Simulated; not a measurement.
# A hop: V_Na in Na₃BrO

A Na vacancy in Na₃BrO (Pm3̄m), in a supercell of 80 atoms with charge −1. A path for a Na atom between two relaxed sites was found by the nudged elastic band method with three images, the highest of which climbs to the saddle (PBEsol). Points are images; the line only guides the eye.

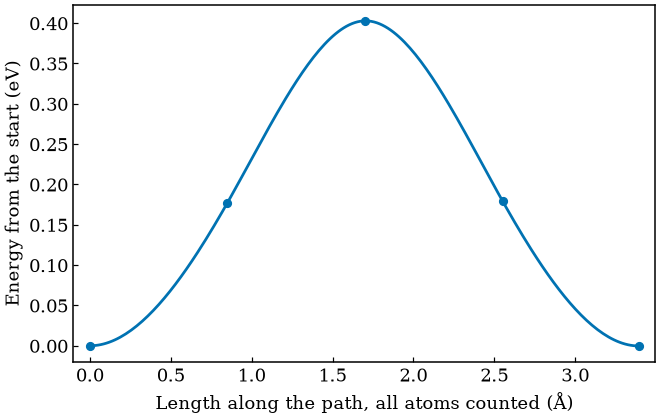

The barrier is 0.40 eV, the same both ways to within 0.01 eV. At the highest image the moving Na atom is 2.12 Å from its nearest neighbour, an O atom, against 2.22 Å at the start. With an assumed attempt frequency of 10¹³ per second, that means about 2.9 × 10¹⁰ hops per second at 800 K. No image-charge correction is applied; it largely cancels along a path at fixed charge. Whether Na₃BrO takes this structure at room conditions isn't tested here.

Values given without a source come from calculations.

The run (nudged elastic band, PBEsol, Na47Br16O16, 79 atoms, charge -1, k-mesh 1×1×1, cutoff 420 eV) took 4.7 min on 8 threads of Arm Neoverse V2, shared host.
